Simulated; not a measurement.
**C₂H₄ClFOSi: a spread of methods and bases**

How do the results and run time of C₂H₄ClFOSi respond when the settings are drawn wide?

The runs use an electronic-structure code, Gaussian basis; the settings change from run to run.

## Step 1: The geometry

The structure was relaxed beforehand with PBE0-D4 in a triple-zeta def2 set.

10 atoms, charge 0, spin multiplicity 1.

Atoms are counted from 1 here; the program's logs count them from 0.

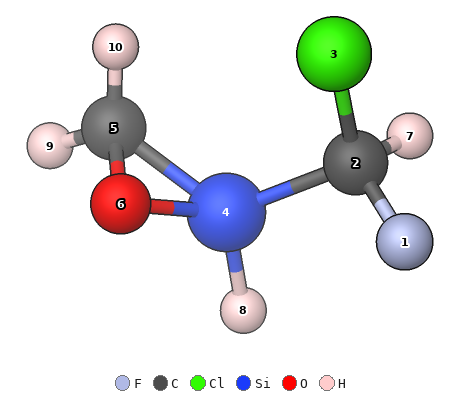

The geometry (fluorine light blue, carbon dark grey, chlorine green, silicon blue, oxygen red, hydrogen pink); atoms are numbered from 1 in the order of the file.

## Step 2: wB97X/def2-mTZVPP

Set apart from the defaults: charge -1, multiplicity 2, atoms shaken by 0.03 Å, the search for lower states set to full.

in.yaml

```yaml
crystal:
  periodic: [false, false, false]
  atoms:
    - {symbol: F, position_ang: [1.173044, -2.288389, 0.375677]}
    - {symbol: C, position_ang: [1.101772, -1.090516, -0.201963]}
    - {symbol: Cl, position_ang: [2.336034, -0.068551, 0.570776]}
    - {symbol: Si, position_ang: [-0.606590, -0.276558, -0.073725]}
    - {symbol: C, position_ang: [-0.847857, 1.458426, 0.038740]}
    - {symbol: O, position_ang: [-0.976201, 0.605433, 1.247643]}
    - {symbol: H, position_ang: [1.422667, -1.177905, -1.244854]}
    - {symbol: H, position_ang: [-1.614351, -1.211121, -0.577421]}
    - {symbol: H, position_ang: [-1.789039, 1.956931, -0.196629]}
    - {symbol: H, position_ang: [-0.026815, 2.136164, 0.175028]}
basis:
  gaussian: {orbitals: def2-mTZVPP}
total_charge: -1
magnetization: {spin_polarized: true, initial_magnetization: 1}
hamiltonian: {xc: {name: wB97X}}
scf: {lower_state_search: full}
```

On the command line:

```bash
> dft run in.yaml --threads 4 --pin off --events-out ev --progress --plain --max-ram 10444MiB
```

The program printed:

```text
Functional definition: wB97X
  name "wB97X"
  cite "Chai & Head-Gordon, J. Chem. Phys. 128, 084106 (2008) doi:10.1063/1.2834918"
  cite "Becke, J. Chem. Phys. 107, 8554 (1997) doi:10.1063/1.475007"
  parameter omega = 0.3/bohr
  parameter cx = 0.157706
  parameter cx1 = 0.726479
  parameter cx2 = 1.04760
  parameter cx3 = -5.70635
  parameter cx4 = 13.2794
  parameter css1 = -4.33879
  parameter css2 = 18.2308
  parameter css3 = -31.7430
  parameter css4 = 17.2901
  parameter cos1 = 2.37031
  parameter cos2 = -11.3995
  parameter cos3 = 6.58405
  parameter cos4 = -3.78132
  # The coefficients of nought are those of the uniform gas.
  exchange = spin_sum(e_x_unif_sr(omega)*poly(b97_u_x, 1 - cx, cx1, cx2, cx3, cx4)) + cx*exact_x_sr(omega)
      + exact_x_lr(omega)
  correlation = spin_sum(e_c_pw_same_spin*poly(b97_u_same, 1, css1, css2, css3, css4))
      + integral(e_c_pw_opposite_spin*poly(b97_u_opposite, 1, cos1, cos2, cos3, cos4))
1409 factors; their error is unknown
389 factors; integrals over basis functions are off by at most 6.5e-6 eV
mean field evaluation 1: about -27298.2811 eV, gradient 2.9e1 eV
mean field evaluation 2: about -27297.5863 eV, gradient 3.6e1 eV
mean field evaluation 4: about -27302.1035 eV, gradient 2.3e0 eV
mean field evaluation 8: about -27302.1645 eV, gradient 2.1e-1 eV
mean field evaluation 16: about -27302.2362 eV, gradient 8.1e-3 eV
mean field evaluation 32: about -27302.2362 eV, gradient 3.8e-5 eV
mean field evaluation 64: about -27301.2503 eV, gradient 8.5e-1 eV
mean field -27302.23623409 eV, -1003.3386754825 hartree, gradient 3.8e-5 eV, S^2 0.754333; 5 other end points of the search recorded, 0 dependent functions left out
reference -27302.23621274 eV, -1003.3386746977 hartree; 33, 32 occupied and 127, 128 virtual orbitals, 1409 factors
Total energy: -27302.23621274 eV, -1003.3386746977 hartree
```

Wall time 21 s (4 threads of Intel Xeon Platinum 8259CL at 2.50GHz, shared host); peak memory 0.9 GiB.

⟨S²⟩ 0.754.

## Step 3: B3LYP5/cc-pVTZ

in.yaml

```yaml
crystal:
  periodic: [false, false, false]
  atoms:
    - {symbol: F, position_ang: [1.121778, -2.309552, 0.382152]}
    - {symbol: C, position_ang: [1.118832, -1.073303, -0.214502]}
    - {symbol: Cl, position_ang: [2.310160, -0.026876, 0.571139]}
    - {symbol: Si, position_ang: [-0.619299, -0.309599, -0.108196]}
    - {symbol: C, position_ang: [-0.863391, 1.465164, 0.063166]}
    - {symbol: O, position_ang: [-0.992520, 0.573179, 1.236396]}
    - {symbol: H, position_ang: [1.458841, -1.205804, -1.245186]}
    - {symbol: H, position_ang: [-1.629282, -1.257775, -0.622945]}
    - {symbol: H, position_ang: [-1.801157, 1.945665, -0.206410]}
    - {symbol: H, position_ang: [-0.020962, 2.147702, 0.147385]}
basis:
  gaussian: {orbitals: cc-pVTZ}
hamiltonian: {xc: {name: B3LYP5}}
output: {forces: true}
```

The command is unchanged.

The program printed (excerpt; [...] marks lines left out):

```text
Functional definition: B3LYP5
  name "B3LYP5"
  cite "Stephens, Devlin, Chabalowski & Frisch, J. Phys. Chem. 98, 11623 (1994) doi:10.1021/j100096a001"
  cite "Becke, Phys. Rev. A 38, 3098 (1988) doi:10.1103/PhysRevA.38.3098"
  cite "Lee, Yang & Parr, Phys. Rev. B 37, 785 (1988) doi:10.1103/PhysRevB.37.785"
  cite "Vosko, Wilk & Nusair, Can. J. Phys. 58, 1200 (1980) doi:10.1139/p80-159"
[...]
1453 factors; their error is unknown
[...]
mean field -27300.23012473 eV, -1003.2649523233 hartree, gradient 2.7e-5 eV, S^2 0.000000; 0 other end points of the search recorded, 0 dependent functions left out
[...]
reference -27300.23038752 eV, -1003.2649619804 hartree; 32, 32 occupied and 212, 212 virtual orbitals, 1453 factors
Total energy: -27300.23038752 eV, -1003.2649619804 hartree
Atom 0 at     1.121778    -2.309552     0.382152 Å, force    -0.009836    -0.383783     0.169015 eV/Å
Atom 1 at     1.118832    -1.073303    -0.214502 Å, force    -0.178075     0.002641    -0.489424 eV/Å
Atom 2 at     2.310160    -0.026876     0.571139 Å, force     0.450287     0.307568     0.243736 eV/Å
Atom 3 at    -0.619299    -0.309599    -0.108196 Å, force    -0.083501    -0.441220    -0.353619 eV/Å
Atom 4 at    -0.863391     1.465164     0.063166 Å, force    -0.037618     0.513239    -0.229079 eV/Å
Atom 5 at    -0.992520     0.573179     1.236396 Å, force    -0.129173     0.016155     0.579817 eV/Å
Atom 6 at     1.458841    -1.205804    -1.245186 Å, force    -0.021476    -0.007042     0.078266 eV/Å
Atom 7 at    -1.629282    -1.257775    -0.622945 Å, force     0.018173     0.013862     0.004024 eV/Å
Atom 8 at    -1.801157     1.945665    -0.206410 Å, force     0.063564    -0.002883     0.013402 eV/Å
Atom 9 at    -0.020962     2.147702     0.147385 Å, force    -0.072345    -0.018538    -0.016138 eV/Å
Dipole moment:    -0.110891     0.053250    -0.596566 e Å
```

Wall time 6 s (4 threads of Intel Xeon Platinum 8259CL at 2.50GHz, shared host); peak memory 0.75 GiB.

Largest force 0.597 eV/Å, dipole 2.93 D.

## Step 4: LC-wPBE/def2-mTZVP

Set apart from the defaults: the search for lower states set to light.

in.yaml: that of step 3 with these lines changed.

```diff
@@ -14,4 +14,5 @@
 basis:
-  gaussian: {orbitals: cc-pVTZ}
-hamiltonian: {xc: {name: B3LYP5}}
+  gaussian: {orbitals: def2-mTZVP}
+hamiltonian: {xc: {name: LC-wPBE}}
+scf: {lower_state_search: light}
 output: {forces: true}
```

Launched as before.

The program printed (excerpt; [...] marks lines left out):

```text
Functional definition: LC-wPBE
  name "LC-wPBE"
  cite "Vydrov & Scuseria, J. Chem. Phys. 125, 234109 (2006) doi:10.1063/1.2409292"
  cite "Heyd & Scuseria, J. Chem. Phys. 120, 7274 (2004) doi:10.1063/1.1668634"
  cite "Ernzerhof & Perdew, J. Chem. Phys. 109, 3313 (1998) doi:10.1063/1.476928"
  cite "Perdew, Burke & Ernzerhof, Phys. Rev. Lett. 77, 3865 (1996) doi:10.1103/PhysRevLett.77.3865"
  parent pbe
[...]
1282 factors; their error is unknown
446 factors; integrals over basis functions are off by at most 1.5e-5 eV
[...]
mean field -27295.13010009 eV, -1003.0775298746 hartree, gradient 4.9e-5 eV, S^2 0.000000; 0 other end points of the search recorded, 0 dependent functions left out
[...]
reference -27295.13010010 eV, -1003.0775298748 hartree; 32, 32 occupied and 105, 105 virtual orbitals, 1282 factors
Total energy: -27295.13010010 eV, -1003.0775298748 hartree
Atom 0 at     1.121778    -2.309552     0.382152 Å, force    -0.016013    -0.148813     0.064438 eV/Å
Atom 1 at     1.118832    -1.073303    -0.214502 Å, force    -0.015942     0.173078    -0.218023 eV/Å
Atom 2 at     2.310160    -0.026876     0.571139 Å, force     0.082024     0.037434     0.047734 eV/Å
Atom 3 at    -0.619299    -0.309599    -0.108196 Å, force    -0.116391    -0.072087    -0.031099 eV/Å
Atom 4 at    -0.863391     1.465164     0.063166 Å, force     0.033587    -0.141105    -0.035527 eV/Å
Atom 5 at    -0.992520     0.573179     1.236396 Å, force    -0.006475     0.125957     0.027266 eV/Å
Atom 6 at     1.458841    -1.205804    -1.245186 Å, force    -0.030683    -0.015469     0.086502 eV/Å
Atom 7 at    -1.629282    -1.257775    -0.622945 Å, force     0.078607     0.056647     0.002257 eV/Å
Atom 8 at    -1.801157     1.945665    -0.206410 Å, force     0.049003    -0.001586     0.034467 eV/Å
Atom 9 at    -0.020962     2.147702     0.147385 Å, force    -0.057716    -0.014056     0.021984 eV/Å
Dipole moment:    -0.133225     0.071801    -0.667613 e Å
```

Run time: 2.8 s. Hardware: 4 threads of Intel Xeon Platinum 8259CL at 2.50GHz, shared host.

Largest force 0.279 eV/Å, dipole 3.29 D.

## Step 5: B97M-V/aug-pcseg-2

Options: atoms shaken by 0.08 Å.

in.yaml

```yaml
crystal:
  periodic: [false, false, false]
  atoms:
    - {symbol: F, position_ang: [1.173200, -2.355894, 0.275808]}
    - {symbol: C, position_ang: [1.011715, -1.021870, -0.142822]}
    - {symbol: Cl, position_ang: [2.243401, 0.071506, 0.728773]}
    - {symbol: Si, position_ang: [-0.569460, -0.412509, 0.022063]}
    - {symbol: C, position_ang: [-0.846949, 1.537133, -0.113931]}
    - {symbol: O, position_ang: [-0.923791, 0.584331, 1.242280]}
    - {symbol: H, position_ang: [1.567929, -1.318446, -1.273739]}
    - {symbol: H, position_ang: [-1.515869, -1.259704, -0.813228]}
    - {symbol: H, position_ang: [-1.785055, 1.879034, -0.192977]}
    - {symbol: H, position_ang: [-0.003893, 2.219037, 0.124528]}
basis:
  gaussian: {orbitals: aug-pcseg-2}
hamiltonian: {xc: {name: B97M-V}}
```

The command is unchanged.

The program printed (excerpt; [...] marks lines left out):

```text
Functional definition: B97M-V
  name "B97M-V"
  cite "Mardirossian & Head-Gordon, J. Chem. Phys. 142, 074111 (2015) doi:10.1063/1.4907719"
  cite "Becke, J. Chem. Phys. 107, 8554 (1997) doi:10.1063/1.475007"
  cite "Vydrov & Van Voorhis, J. Chem. Phys. 133, 244103 (2010) doi:10.1063/1.3521275"
  # Of w^i u^j: cxij and so on, Table III.
[...]
  gx(w, u) = cx00 + cx01*u + cx02*u^2 + (cx10 + cx11*u)*w
  gss(w, u) = css00 + css02*u^2 + css10*w + (css32*w^3 + css42*w^4)*u^2
  gos(w, u) = cos00 + cos01*u + cos03*u^3 + cos10*w + cos32*w^3*u^2
[...]
      + integral(e_c_pw_mod_opposite_spin*gos(b97_w_opposite, b97_u_opposite)) + vv10(b, c)
1695 factors; their error is unknown
[...]
mean field -27297.04445974 eV, -1003.1478812943 hartree, gradient 4.3e-5 eV, S^2 0.000000; 0 other end points of the search recorded, 0 dependent functions left out
reference -27297.04457650 eV, -1003.1478855850 hartree; 32, 32 occupied and 344, 344 virtual orbitals, 1695 factors
Total energy: -27297.04457650 eV, -1003.1478855850 hartree
```

It took 20 s on 4 threads of Intel Xeon Platinum 8259CL at 2.50GHz, shared host; peak memory 0.89 GiB.

## Step 6: CAM-B3LYP/def2-TZVPD

Options: charge -1, multiplicity 2, a grid of angular degree 11, finite nuclei, a point charge of 1.00 e beside it, the search for lower states set to light.

in.yaml

```yaml
crystal:
  periodic: [false, false, false]
  atoms:
    - {symbol: F, position_ang: [1.121778, -2.309552, 0.382152]}
    - {symbol: C, position_ang: [1.118832, -1.073303, -0.214502]}
    - {symbol: Cl, position_ang: [2.310160, -0.026876, 0.571139]}
    - {symbol: Si, position_ang: [-0.619299, -0.309599, -0.108196]}
    - {symbol: C, position_ang: [-0.863391, 1.465164, 0.063166]}
    - {symbol: O, position_ang: [-0.992520, 0.573179, 1.236396]}
    - {symbol: H, position_ang: [1.458841, -1.205804, -1.245186]}
    - {symbol: H, position_ang: [-1.629282, -1.257775, -0.622945]}
    - {symbol: H, position_ang: [-1.801157, 1.945665, -0.206410]}
    - {symbol: H, position_ang: [-0.020962, 2.147702, 0.147385]}
basis:
  gaussian: {orbitals: def2-TZVPD, final_grid: {core_spheres: 5, valence_spheres: 4, degree: 11}, nuclear_model: gaussian, point_charges: [{charge: 1.00, position_ang: [6.193, 0.418, 0.144]}]}
total_charge: -1
magnetization: {spin_polarized: true, initial_magnetization: 1}
hamiltonian: {xc: {name: CAM-B3LYP}}
scf: {lower_state_search: light}
output: {forces: true}
```

Same command.

The program printed:

```text
Functional definition: CAM-B3LYP
  name "CAM-B3LYP"
  cite "Yanai, Tew & Handy, Chem. Phys. Lett. 393, 51 (2004) doi:10.1016/j.cplett.2004.06.011"
  cite "Iikura, Tsuneda, Yanai & Hirao, J. Chem. Phys. 115, 3540 (2001) doi:10.1063/1.1383587"
  cite "Becke, Phys. Rev. A 38, 3098 (1988) doi:10.1103/PhysRevA.38.3098"
  cite "Lee, Yang & Parr, Phys. Rev. B 37, 785 (1988) doi:10.1103/PhysRevB.37.785"
  cite "Vosko, Wilk & Nusair, Can. J. Phys. 58, 1200 (1980) doi:10.1139/p80-159"
  parameter alpha = 0.19
  parameter beta = 0.46
  parameter omega = 0.33/bohr
  parameter ac = 0.81
  # Exact exchange under (alpha + beta erf(omega r))/r, Becke's under what is left of 1/r.
  exchange = (1 - alpha - beta)*b88_x + beta*b88_x_sr(omega) + alpha*exact_x + beta*exact_x_lr(omega)
  correlation = (1 - ac)*vwn5_c + ac*lyp_c
1513 factors; their error is unknown
529 factors; integrals over basis functions are off by at most 4.0e-5 eV
mean field evaluation 1: about -27305.7046 eV, gradient 2.8e1 eV
mean field evaluation 2: about -27304.1354 eV, gradient 3.6e1 eV
mean field evaluation 4: about -27309.1985 eV, gradient 2.5e0 eV
mean field evaluation 8: about -27309.3675 eV, gradient 1.1e-1 eV
mean field evaluation 16: about -27309.3766 eV, gradient 1.0e-3 eV
a density is far from that of the atoms, so the factors are made again for it
1883 factors; integrals over basis functions are off by at most 1.0e-3 eV
546 factors; integrals over basis functions are off by at most 4.0e-5 eV
mean field -27309.37681425 eV, -1003.6010869632 hartree, gradient 5.8e-5 eV, S^2 0.750068; 0 other end points of the search recorded, 0 dependent functions left out
the calculation of the forces begins
reference -27309.37697036 eV, -1003.6010927003 hartree; 33, 32 occupied and 246, 247 virtual orbitals, 1883 factors
Total energy: -27309.37697036 eV, -1003.6010927003 hartree
Atom 0 at     1.121778    -2.309552     0.382152 Å, force     0.003205    -0.107540     0.121479 eV/Å
Atom 1 at     1.118832    -1.073303    -0.214502 Å, force     0.126926     0.357876    -0.258461 eV/Å
Atom 2 at     2.310160    -0.026876     0.571139 Å, force     1.150645     0.233062    -0.502341 eV/Å
Atom 3 at    -0.619299    -0.309599    -0.108196 Å, force     0.153701    -0.031973     0.292033 eV/Å
Atom 4 at    -0.863391     1.465164     0.063166 Å, force    -0.020433     0.118199    -0.143254 eV/Å
Atom 5 at    -0.992520     0.573179     1.236396 Å, force     0.156041    -0.245138    -0.055953 eV/Å
Atom 6 at     1.458841    -1.205804    -1.245186 Å, force    -0.047248    -0.022780     0.134725 eV/Å
Atom 7 at    -1.629282    -1.257775    -0.622945 Å, force     0.057288     0.082621     0.065175 eV/Å
Atom 8 at    -1.801157     1.945665    -0.206410 Å, force     0.053385    -0.008043     0.036788 eV/Å
Atom 9 at    -0.020962     2.147702     0.147385 Å, force    -0.068702    -0.101213     0.007222 eV/Å
Dipole moment:    -4.615974    -0.447903    -0.807142 e Å
```

Run time: 29 s. Hardware: 4 threads of Intel Xeon Platinum 8259CL at 2.50GHz, shared host; peak memory 1.5 GiB.

Largest force 1.277 eV/Å, ⟨S²⟩ 0.750.

## Step 7: B2PLYP/def2-TZVPP

Options: atoms shaken by 0.08 Å.

in.yaml

```yaml
crystal:
  periodic: [false, false, false]
  atoms:
    - {symbol: F, position_ang: [1.305995, -2.326811, 0.395491]}
    - {symbol: C, position_ang: [1.082423, -0.982755, -0.258399]}
    - {symbol: Cl, position_ang: [2.224682, 0.024970, 0.593404]}
    - {symbol: Si, position_ang: [-0.553635, -0.374876, -0.129816]}
    - {symbol: C, position_ang: [-0.958561, 1.385799, 0.094809]}
    - {symbol: O, position_ang: [-0.948391, 0.484714, 1.276355]}
    - {symbol: H, position_ang: [1.538861, -1.266928, -1.223236]}
    - {symbol: H, position_ang: [-1.553342, -1.327309, -0.691514]}
    - {symbol: H, position_ang: [-1.726147, 1.891610, -0.176771]}
    - {symbol: H, position_ang: [-0.126814, 2.055864, 0.158123]}
basis:
  gaussian: {orbitals: def2-TZVPP}
hamiltonian: {xc: {name: B2PLYP}}
```

The command is unchanged.

The program printed (excerpt; [...] marks lines left out):

```text
Functional definition: B2PLYP
  name "B2PLYP"
  cite "Grimme, J. Chem. Phys. 124, 034108 (2006) doi:10.1063/1.2148954"
  cite "Becke, Phys. Rev. A 38, 3098 (1988) doi:10.1103/PhysRevA.38.3098"
  cite "Lee, Yang & Parr, Phys. Rev. B 37, 785 (1988) doi:10.1103/PhysRevB.37.785"
[...]
1594 factors; integrals over basis functions are off by at most 1.0e-3 eV
[...]
mean field -27283.45491081 eV, -1002.6484745822 hartree, gradient 2.1e-6 eV, S^2 0.000000; 0 other end points of the search recorded, 0 dependent functions left out
14 core orbitals not correlated: weight in the atoms' cores, before any rotation towards them, 1.000 or more for the frozen orbitals, at most 0.000 for the correlated occupied ones
reference -27283.45508337 eV, -1002.6484809239 hartree; 18, 18 occupied and 232, 232 virtual orbitals, 1594 factors
second order -37.38878098 eV of doubles, -0.00000000 eV of singles
Total energy: -27293.55005424 eV, -1003.0194642606 hartree
```

It took 9 s on 4 threads of Intel Xeon Platinum 8259CL at 2.50GHz, shared host; peak memory 0.76 GiB.

## Step 8: BLYP/6-31G*

This run has charge -1, multiplicity 2, restricted open-shell orbitals, density fitting with def2-universal-jkfit, finite nuclei, D3(BJ) with three-body dispersion.

in.yaml

```yaml
crystal:
  periodic: [false, false, false]
  atoms:
    - {symbol: F, position_ang: [1.121778, -2.309552, 0.382152]}
    - {symbol: C, position_ang: [1.118832, -1.073303, -0.214502]}
    - {symbol: Cl, position_ang: [2.310160, -0.026876, 0.571139]}
    - {symbol: Si, position_ang: [-0.619299, -0.309599, -0.108196]}
    - {symbol: C, position_ang: [-0.863391, 1.465164, 0.063166]}
    - {symbol: O, position_ang: [-0.992520, 0.573179, 1.236396]}
    - {symbol: H, position_ang: [1.458841, -1.205804, -1.245186]}
    - {symbol: H, position_ang: [-1.629282, -1.257775, -0.622945]}
    - {symbol: H, position_ang: [-1.801157, 1.945665, -0.206410]}
    - {symbol: H, position_ang: [-0.020962, 2.147702, 0.147385]}
basis:
  gaussian: {orbitals: "6-31G*", fitting: {mean_field: def2-universal-jkfit}, nuclear_model: gaussian}
total_charge: -1
magnetization: {spin_polarized: false, initial_magnetization: 1}
hamiltonian: {xc: {name: BLYP}, dispersion: d3bjatm}
output: {forces: true}
```

Same command.

The program printed (excerpt; [...] marks lines left out):

```text
Functional definition: BLYP
  name "BLYP"
  cite "Becke, Phys. Rev. A 38, 3098 (1988) doi:10.1103/PhysRevA.38.3098"
  cite "Lee, Yang & Parr, Phys. Rev. B 37, 785 (1988) doi:10.1103/PhysRevB.37.785"
[...]
632 factors; integrals over basis functions are off by at most 7.3e-2 eV
[...]
mean field -27297.69227621 eV, -1003.1716881102 hartree, gradient 6.1e-5 eV, S^2 0.750000; 4 other end points of the search recorded, 0 dependent functions left out
[...]
reference -27297.69262022 eV, -1003.1717007524 hartree; 33, 32 occupied and 73, 74 virtual orbitals, 632 factors
Total energy: -27298.21326309 eV, -1003.1908340252 hartree
Atom 0 at     1.121778    -2.309552     0.382152 Å, force     0.090631    -2.353873     0.716131 eV/Å
Atom 1 at     1.118832    -1.073303    -0.214502 Å, force    -2.252106     0.072252    -1.522723 eV/Å
Atom 2 at     2.310160    -0.026876     0.571139 Å, force     2.392159     1.968576     1.266236 eV/Å
Atom 3 at    -0.619299    -0.309599    -0.108196 Å, force     0.666124    -1.858328    -2.651201 eV/Å
Atom 4 at    -0.863391     1.465164     0.063166 Å, force    -0.089170     0.955026    -0.460079 eV/Å
Atom 5 at    -0.992520     0.573179     1.236396 Å, force    -0.622190     0.530849     2.723151 eV/Å
Atom 6 at     1.458841    -1.205804    -1.245186 Å, force     0.314941    -0.037173    -0.160132 eV/Å
Atom 7 at    -1.629282    -1.257775    -0.622945 Å, force    -0.360711    -0.337784     0.208524 eV/Å
Atom 8 at    -1.801157     1.945665    -0.206410 Å, force    -0.451233     0.531492    -0.122585 eV/Å
Atom 9 at    -0.020962     2.147702     0.147385 Å, force     0.311555     0.528964     0.002676 eV/Å
Dipole moment:     0.429100    -0.076791    -0.160877 e Å
```

Wall time 3.8 s (4 threads of Intel Xeon Platinum 8259CL at 2.50GHz, shared host).

Largest force 3.347 eV/Å.

(Part 1 of 2 ends here.)
